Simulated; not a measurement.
**Geometry relaxation of C4H9F3OTi (part 1 of 2)**

The run: geometry relaxation of C4H9F3OTi (Ti(OtBu)F3). Method and program: RKS r2SCAN-D4/def2-SVP.

The geometry: GFN2-xTB start. Figures and captions count atoms from 1; the log counts them from 0 in places.

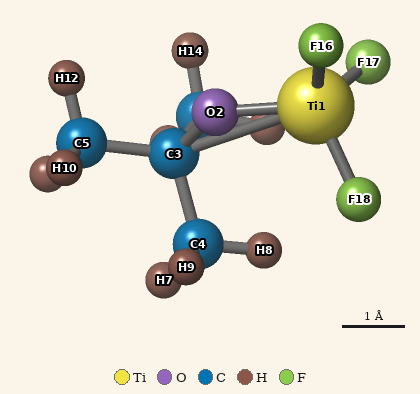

The starting structure (ball-and-stick view, seen at a tilt; atoms are numbered from 1 in the order of the input). Sticks mark near contacts. Bond lengths as drawn: C–C 1.53 to 1.54 Å, C–H 1.09 to 1.10 Å, C–O 1.40 Å, C–Ti 2.80 Å, F–Ti 1.71 Å and O–Ti 1.68 Å.

**Input**
```yaml
crystal:
  periodic: [false, false, false]
  atoms:
    - {symbol: Ti, position_ang: [1.199400, -0.060650, -2.019490]}
    - {symbol: O, position_ang: [1.086550, -0.023390, -0.344380]}
    - {symbol: C, position_ang: [-0.047470, 0.010950, 0.484280]}
    - {symbol: C, position_ang: [-0.912040, -1.214370, 0.144420]}
    - {symbol: C, position_ang: [0.408170, -0.026900, 1.947720]}
    - {symbol: C, position_ang: [-0.812090, 1.308880, 0.178830]}
    - {symbol: H, position_ang: [-1.760810, -1.288420, 0.819960]}
    - {symbol: H, position_ang: [-1.273090, -1.129810, -0.886930]}
    - {symbol: H, position_ang: [-0.302610, -2.116010, 0.231790]}
    - {symbol: H, position_ang: [0.976060, -0.936930, 2.127310]}
    - {symbol: H, position_ang: [-0.446260, 0.002030, 2.617550]}
    - {symbol: H, position_ang: [1.052220, 0.826420, 2.148660]}
    - {symbol: H, position_ang: [-1.155860, 1.292210, -0.860660]}
    - {symbol: H, position_ang: [-0.141790, 2.159370, 0.313810]}
    - {symbol: H, position_ang: [-1.667270, 1.417810, 0.841200]}
    - {symbol: F, position_ang: [2.887420, -0.091630, -2.320800]}
    - {symbol: F, position_ang: [0.471180, 1.315340, -2.737620]}
    - {symbol: F, position_ang: [0.438310, -1.444900, -2.685660]}
basis:
  gaussian: {orbitals: def2-SVP}
hamiltonian: {xc: r2scan, dispersion: d4}
scf: {lower_state_search: "off"}
output: {orbitals: {seedname: orbitals}}
relax: {f_tol: 0.02, max_steps: 100}
```

Run on 4 threads of Arm Neoverse V1, 23 GiB of memory available, shared host.

Run as:
```bash
dft run in.yaml --threads 4 --pin off --events-out ev --progress --plain --max-ram 4787MiB
```

**The program's output**
```
Functional definition: r2SCAN
  name "r2SCAN"
  cite "Furness, Kaplan, Ning, Perdew & Sun, J. Phys. Chem. Lett. 11, 8208 (2020) doi:10.1021/acs.jpclett.0c02405"
  cite "Furness, Kaplan, Ning, Perdew & Sun, J. Phys. Chem. Lett. 11, 9248 (2020) doi:10.1021/acs.jpclett.0c03077"
  parent r2scan
  parameter k0 = 0.174
  parameter k1 = 0.065
  parameter a1 = 4.9479
  exchange = r2scan_x(k0 = k0, k1 = k1, a1 = a1)
  correlation = r2scan_c
these checks for a lower state are left out or cut short: stability, starts, cluster_reference, orbital_swaps, neighbouring_geometries, increment
2121 factors; their error is unknown
mean field evaluation 1: about -37576.5943 eV, gradient 9.4e1 eV
mean field evaluation 2: about -37293.7757 eV, gradient 4.1e2 eV
mean field evaluation 4: about -37591.6953 eV, gradient 3.7e1 eV
mean field evaluation 8: about -37594.2415 eV, gradient 2.5e-1 eV
mean field evaluation 16: about -37594.1678 eV, gradient 2.1e-3 eV
mean field -37594.16782805 eV, -1381.5601854387 hartree, gradient 2.2e-6 eV, S^2 0.000000; 0 other end points of the search recorded, 0 dependent functions left out
the calculation of the forces begins
reference -37594.16786663 eV, -1381.5601868565 hartree; 45, 45 occupied and 143, 143 virtual orbitals, 2121 factors
relax step   1: F+E_penalty+E_count = -37594.29465526 eV  Δ(F+E_penalty+E_count) = +0.000e0 eV  max|allowed force component| = 2.662e0 eV/Å  Δτ_max = 0.0000 Å  (24 SCF iters, accepted)
these checks for a lower state are left out or cut short: stability, starts, cluster_reference, orbital_swaps, neighbouring_geometries, increment
2121 factors; their error is unknown
mean field evaluation 32: about -37594.4992 eV, gradient 4.1e-1 eV
mean field -37594.49969134 eV, -1381.5723811898 hartree, gradient 2.3e-6 eV, S^2 0.000000; 0 other end points of the search recorded, 0 dependent functions left out
[... from here on the field's lines of each further geometry are left out, up to the last ...]
relax step   2: F+E_penalty+E_count = -37594.62400049 eV  Δ(F+E_penalty+E_count) = -3.293e-1 eV  max|allowed force component| = 7.156e-1 eV/Å  Δτ_max = 0.1358 Å  (22 SCF iters, accepted)
relax step   3: F+E_penalty+E_count = -37594.67881018 eV  Δ(F+E_penalty+E_count) = -5.481e-2 eV  max|allowed force component| = 4.680e-1 eV/Å  Δτ_max = 0.0703 Å  (23 SCF iters, accepted)
relax step   4: F+E_penalty+E_count = -37594.68658231 eV  Δ(F+E_penalty+E_count) = -7.772e-3 eV  max|allowed force component| = 3.217e-1 eV/Å  Δτ_max = 0.0315 Å  (22 SCF iters, accepted)
relax step   5: F+E_penalty+E_count = -37594.69309405 eV  Δ(F+E_penalty+E_count) = -6.512e-3 eV  max|allowed force component| = 1.399e-1 eV/Å  Δτ_max = 0.0372 Å  (23 SCF iters, accepted)
relax step   6: F+E_penalty+E_count = -37594.69836670 eV  Δ(F+E_penalty+E_count) = -5.273e-3 eV  max|allowed force component| = 7.184e-2 eV/Å  Δτ_max = 0.0895 Å  (23 SCF iters, accepted)
relax step   7: F+E_penalty+E_count = -37594.69941551 eV  Δ(F+E_penalty+E_count) = -1.049e-3 eV  max|allowed force component| = 9.069e-2 eV/Å  Δτ_max = 0.0506 Å  (23 SCF iters, accepted)
relax step   8: F+E_penalty+E_count = -37594.70030899 eV  Δ(F+E_penalty+E_count) = -8.935e-4 eV  max|allowed force component| = 4.612e-2 eV/Å  Δτ_max = 0.0482 Å  (22 SCF iters, accepted)
relax step   9: F+E_penalty+E_count = -37594.70048031 eV  Δ(F+E_penalty+E_count) = -1.713e-4 eV  max|allowed force component| = 4.703e-2 eV/Å  Δτ_max = 0.0387 Å  (22 SCF iters, accepted)
the calculation of the forces begins
reference -37594.57948715 eV, -1381.5753136315 hartree; 45, 45 occupied and 143, 143 virtual orbitals, 2121 factors
relax step  10: F+E_penalty+E_count = -37594.70063828 eV  Δ(F+E_penalty+E_count) = -1.580e-4 eV  max|allowed force component| = 3.113e-2 eV/Å  Δτ_max = 0.0194 Å  (23 SCF iters, accepted)
these checks for a lower state are left out or cut short: stability, starts, cluster_reference, orbital_swaps, neighbouring_geometries, increment
2121 factors; their error is unknown
mean field evaluation 96: about -37594.5795 eV, gradient 4.7e-4 eV
mean field -37594.57949412 eV, -1381.5753138876 hartree, gradient 2.2e-6 eV, S^2 0.000000; 0 other end points of the search recorded, 0 dependent functions left out
the calculation of the forces begins
reference -37594.57953327 eV, -1381.5753153265 hartree; 45, 45 occupied and 143, 143 virtual orbitals, 2121 factors
relax step  11: F+E_penalty+E_count = -37594.70069069 eV  Δ(F+E_penalty+E_count) = -5.241e-5 eV  max|allowed force component| = 9.734e-3 eV/Å  Δτ_max = 0.0027 Å  (16 SCF iters, accepted)
```

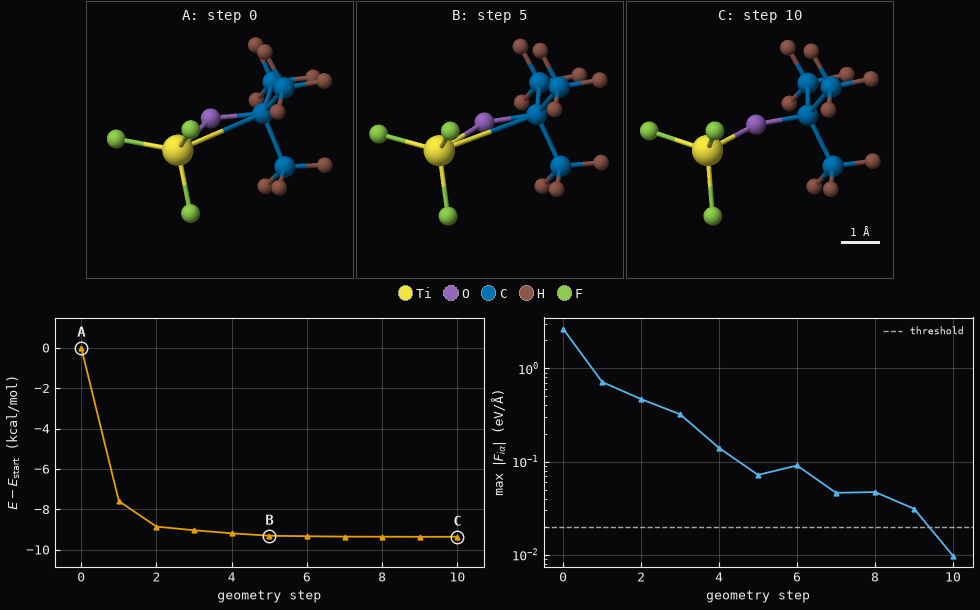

Frames of the relaxation (ball-and-stick view, seen at an oblique angle) above the curves, on which the letters mark them (the first geometry is step 0 here and step 1 in the log).

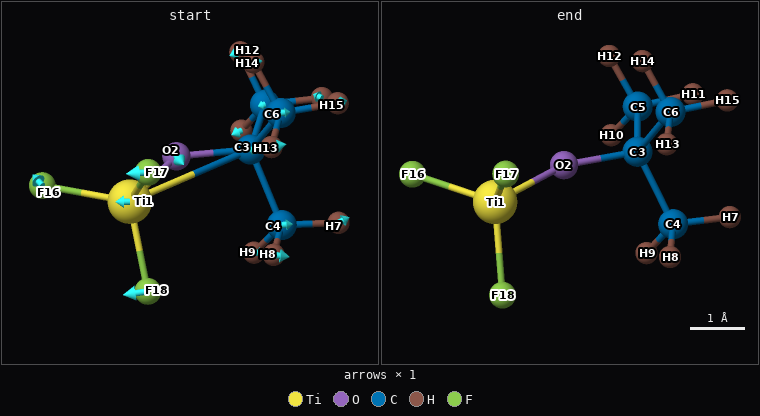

Before (left) and after (right) the relaxation, at one scale (ball-and-stick view, seen at an oblique angle). The teal arrows give the displacements, at true length. The largest move after the best rigid fit is that of F18, 0.48 Å. Largest moves by element: F 0.48 Å, H 0.31 Å, O 0.30 Å, Ti 0.27 Å, C 0.22 Å. Distances before and after: Ti1–C3 2.798 → 3.102 Å, Ti1–O2 1.679 → 1.745 Å, Ti1–F16 1.715 → 1.752 Å, O2–C3 1.405 → 1.436 Å. Among the angles that change: Ti1–O2–C3 130.0° → 154.3°, O2–Ti1–F16 104.0° → 109.8°, O2–Ti1–F18 112.1° → 108.6°. Over 10 geometry steps the energy falls by 9.36 kcal/mol. The largest force component goes from 2.7 to 0.0097 eV/Å. (Atoms are counted from 1 in the order of the input.)

```
Total energy: -37594.70072985 eV, -1381.5797692186 hartree
Atom 0 at     1.435893    -0.067381    -2.155753 Å, force    -0.000446     0.003203     0.006548 eV/Å
Atom 1 at     0.835580    -0.032144    -0.517492 Å, force    -0.000589    -0.001274    -0.004739 eV/Å
Atom 2 at    -0.193961     0.010933     0.482788 Å, force     0.006731    -0.000977    -0.002966 eV/Å
Atom 3 at    -1.089412    -1.206854     0.267606 Å, force     0.001979     0.000208     0.005913 eV/Å
Atom 4 at     0.505549    -0.036430     1.838203 Å, force    -0.009734     0.001515     0.001742 eV/Å
Atom 5 at    -0.961059     1.316509     0.288540 Å, force     0.001146     0.002934     0.003542 eV/Å
Atom 6 at    -1.896609    -1.229224     1.016159 Å, force     0.003312    -0.000312    -0.003315 eV/Å
Atom 7 at    -1.544482    -1.179908    -0.734914 Å, force     0.002052     0.000733     0.003961 eV/Å
Atom 8 at    -0.503583    -2.134290     0.357175 Å, force    -0.002084    -0.000127    -0.001832 eV/Å
Atom 9 at     1.093037    -0.961767     1.934684 Å, force    -0.002472    -0.001465    -0.004465 eV/Å
Atom 10 at    -0.234737    -0.003776     2.652558 Å, force     0.002474    -0.000005    -0.002009 eV/Å
Atom 11 at     1.186677     0.820684     1.948244 Å, force    -0.002780     0.000991    -0.004404 eV/Å
Atom 12 at    -1.404224     1.357362    -0.718800 Å, force     0.002399    -0.001463     0.005530 eV/Å
Atom 13 at    -0.286711     2.178620     0.405003 Å, force    -0.002821    -0.001551    -0.001632 eV/Å
Atom 14 at    -1.770164     1.402773     1.030369 Å, force     0.003022    -0.000138    -0.003384 eV/Å
Atom 15 at     3.187640    -0.047633    -2.146699 Å, force    -0.004633    -0.000071    -0.000251 eV/Å
Atom 16 at     0.804292     1.327047    -3.007812 Å, force     0.002040    -0.002600     0.001597 eV/Å
Atom 17 at     0.836295    -1.514519    -2.939871 Å, force     0.000404     0.000400     0.000163 eV/Å
Dipole moment:    -0.414650     0.019089     0.613613 e Å
Checks for a lower state left out: stability, starts, cluster_reference, orbital_swaps, neighbouring_geometries, increment
```

**Trajectory as extended XYZ (Å, eV, eV/Å), 11 frames, from step=1 to step=11**
```
18
Properties=species:S:1:pos:R:3:forces:R:3 step=1 energy=-37594.29465
Ti    1.1994   -0.0607   -2.0195    1.3259  -0.0794  -2.1986
O     1.0865   -0.0234   -0.3444    0.0839   0.0598   2.6622
C    -0.0475    0.0109    0.4843   -1.3523   0.0434   1.0435
C    -0.9120   -1.2144    0.1444    0.4191   0.4706   0.0100
C     0.4082   -0.0269    1.9477    0.0838   0.0095  -0.7748
C    -0.8121    1.3089    0.1788    0.3891  -0.4965  -0.0006
H    -1.7608   -1.2884    0.8200   -0.3681  -0.0312   0.2291
H    -1.2731   -1.1298   -0.8869   -0.1535  -0.1384  -0.1236
H    -0.3026   -2.1160    0.2318    0.0847  -0.3185   0.0106
H     0.9761   -0.9369    2.1273    0.2305  -0.3709   0.1413
H    -0.4463    0.0020    2.6176   -0.3744   0.0122   0.2726
H     1.0522    0.8264    2.1487    0.2566   0.3391   0.1469
H    -1.1559    1.2922   -0.8607   -0.1396   0.1424  -0.1485
H    -0.1418    2.1594    0.3138    0.1273   0.3209   0.0299
H    -1.6673    1.4178    0.8412   -0.3689   0.0540   0.2351
F     2.8874   -0.0916   -2.3208    1.2474  -0.0195  -0.4247
F     0.4712    1.3153   -2.7376   -0.7337   1.3593  -0.5819
F     0.4383   -1.4449   -2.6857   -0.7579  -1.3569  -0.5284
18
Properties=species:S:1:pos:R:3:forces:R:3 step=2 energy=-37594.62400
Ti    1.2909   -0.0644   -2.0865    0.5660  -0.0213  -0.5306
O     1.0634   -0.0226   -0.3637   -0.3005   0.0047   0.3652
C    -0.0886    0.0120    0.4789   -0.4947   0.0219   0.7156
C    -0.9583   -1.2196    0.1831    0.2368   0.2421  -0.1285
C     0.4223   -0.0290    1.9223    0.0114   0.0034  -0.2597
C    -0.8507    1.3194    0.2163    0.2082  -0.2570  -0.1258
H    -1.8046   -1.2698    0.8788   -0.0965   0.0112   0.0667
H    -1.3517   -1.1845   -0.8447   -0.0245  -0.0210  -0.0223
H    -0.3596   -2.1348    0.2883    0.0186  -0.0707   0.0257
H     0.9972   -0.9475    2.0944    0.0500  -0.0922   0.0310
H    -0.4217    0.0003    2.6214   -0.0828   0.0016   0.1137
H     1.0766    0.8302    2.1160    0.0572   0.0837   0.0324
H    -1.2234    1.3526   -0.8186   -0.0231   0.0216  -0.0293
H    -0.1830    2.1785    0.3669    0.0301   0.0722   0.0272
H    -1.7035    1.4116    0.8994   -0.1025  -0.0012   0.0688
F     3.0070   -0.0814   -2.3525    0.3744  -0.0005  -0.1601
F     0.5498    1.3269   -2.8282   -0.2116   0.3652  -0.1068
F     0.5380   -1.4780   -2.7717   -0.2166  -0.3638  -0.0834
18
Properties=species:S:1:pos:R:3:forces:R:3 step=3 energy=-37594.67881
Ti    1.3404   -0.0673   -2.1188   -0.0042   0.0076   0.2747
O     1.0241   -0.0215   -0.3803   -0.0445  -0.0171  -0.4680
C    -0.1171    0.0135    0.4995   -0.0419   0.0025   0.0427
C    -0.9835   -1.2095    0.1926    0.0235   0.0003   0.0786
C     0.4375   -0.0324    1.9244   -0.0415   0.0026  -0.0626
C    -0.8720    1.3157    0.2282    0.0258  -0.0052   0.0743
H    -1.8430   -1.2450    0.8805    0.0012  -0.0212  -0.0208
H    -1.3681   -1.1841   -0.8408    0.0437   0.0342   0.0449
H    -0.3968   -2.1337    0.3172   -0.0270   0.0234   0.0037
H     1.0174   -0.9559    2.0791   -0.0272   0.0257  -0.0125
H    -0.3837   -0.0033    2.6593    0.0350  -0.0018  -0.0346
H     1.1022    0.8272    2.1032   -0.0290  -0.0215  -0.0131
H    -1.2379    1.3587   -0.8111    0.0390  -0.0385   0.0441
H    -0.2104    2.1806    0.3950   -0.0273  -0.0152   0.0025
H    -1.7365    1.4004    0.9055    0.0023   0.0196  -0.0173
F     3.0691   -0.0667   -2.3821   -0.0041   0.0018  -0.0266
F     0.5715    1.3256   -2.8599    0.0396  -0.0520   0.0433
F     0.5868   -1.5023   -2.7916    0.0365   0.0548   0.0466
```

The r2SCAN-D4/def2-SVP relaxation behind this (18 atoms in its input) needed 58 s of wall time on 4 threads of Arm Neoverse V1. The machine was shared, so the time is rough. The program was a development build.
